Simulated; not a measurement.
C$_{2}$H$_{3}$LiSi: single-point calculation

- system: C$_{2}$H$_{3}$LiSi
- method: RKS wB97M-V/def2-TZVPP

The geometry is a minimum found at another level. The geometry comes from this level: PBE0-D4/def2-TZVP.

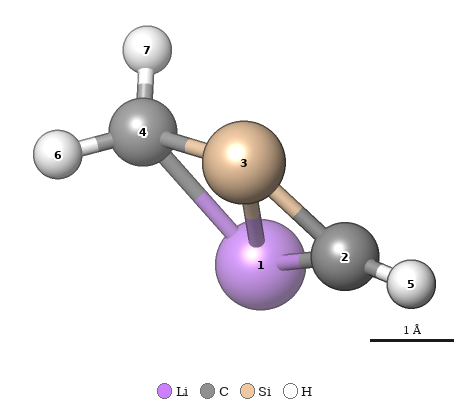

Fig. 1: The input geometry (ball-and-stick view, seen at a tilt; atoms are numbered from 1 in the order of the input). Sticks mark near contacts. Bond lengths as drawn: C–H 1.08 to 1.09 Å, C–Li 2.05 to 2.25 Å, C–Si 1.67 to 1.78 Å and Li–Si 2.30 Å.

**Input**
```yaml
crystal:
  periodic: [false, false, false]
  atoms:
    - {symbol: Li, position_ang: [-0.964188, -1.128366, 0.375721]}
    - {symbol: C, position_ang: [1.067637, -1.217447, 0.659081]}
    - {symbol: Si, position_ang: [0.809198, 0.287088, -0.027778]}
    - {symbol: C, position_ang: [-0.775836, 0.937289, -0.501874]}
    - {symbol: H, position_ang: [1.948809, -1.746830, 0.995825]}
    - {symbol: H, position_ang: [-1.141394, 1.791107, 0.068793]}
    - {symbol: H, position_ang: [-0.944225, 1.077159, -1.569758]}
basis:
  gaussian: {orbitals: def2-TZVPP}
hamiltonian: {xc: {name: wB97M-V}}
```

Command:
```bash
dft run in.yaml --threads 2 --pin off --events-out ev --progress --plain --max-ram 4352MiB
```

**What the program printed**
```
Functional definition: wB97M-V
  name "wB97M-V"
  cite "Mardirossian & Head-Gordon, J. Chem. Phys. 144, 214110 (2016) doi:10.1063/1.4952647"
  cite "Becke, J. Chem. Phys. 107, 8554 (1997) doi:10.1063/1.475007"
  cite "Vydrov & Van Voorhis, J. Chem. Phys. 133, 244103 (2010) doi:10.1063/1.3521275"
  # Of w^i u^j: cxij and so on, Table III.
  parameter omega = 0.3/bohr
  parameter cx = 0.15
  parameter cx01 = 1.007
  parameter cx10 = 0.259
  parameter css00 = 0.443
  parameter css04 = -1.437
  parameter css10 = -4.535
  parameter css20 = -3.390
  parameter css43 = 4.278
  parameter cos00 = 1.000
  parameter cos10 = 1.358
  parameter cos20 = 2.924
  parameter cos21 = -8.812
  parameter cos60 = -1.390
  parameter cos61 = 9.142
  parameter b = 6.0
  parameter c = 0.01
  gx(w, u) = 1 - cx + cx01*u + cx10*w
  gss(w, u) = css00 + css04*u^4 + css10*w + css20*w^2 + css43*w^4*u^3
  gos(w, u) = cos00 + cos10*w + (cos20 + cos21*u)*w^2 + (cos60 + cos61*u)*w^6
  exchange = spin_sum(e_x_unif_sr(omega)*gx(b97_w, b97_u_x)) + cx*exact_x_sr(omega) + exact_x_lr(omega)
  correlation = spin_sum(e_c_pw_mod_same_spin*gss(b97_w, b97_u_same))
      + integral(e_c_pw_mod_opposite_spin*gos(b97_w_opposite, b97_u_opposite)) + vv10(b, c)
973 factors; their error is unknown
256 factors; integrals over basis functions are off by at most 2.5e-5 eV
mean field evaluation 1: about -10191.3484 eV, gradient 6.3e1 eV
mean field evaluation 2: about -10187.2090 eV, gradient 7.0e1 eV
mean field evaluation 4: about -10201.1573 eV, gradient 4.8e0 eV
mean field evaluation 8: about -10201.2328 eV, gradient 1.6e-1 eV
mean field evaluation 16: about -10201.2328 eV, gradient 5.4e-4 eV
mean field -10201.23282238 eV, -374.8883915786 hartree, gradient 4.5e-5 eV, S^2 0.000000; 0 other end points of the search recorded, 0 dependent functions left out
reference -10201.23287125 eV, -374.8883933744 hartree; 16, 16 occupied and 149, 149 virtual orbitals, 973 factors
Total energy: -10201.23287125 eV, -374.8883933744 hartree
```

**Summary**

| quantity | value |
| --- | --- |
| outcome | converged |
| total energy | −10201.2329 eV |
| SCF solution under orbital rotations | stable |
| hardware | 2 threads of Arm Neoverse V2, 23 GiB of memory available, shared host |
| wall time | 6.5 s (CPU time 13 s) |
| peak memory | 0.42 GiB |
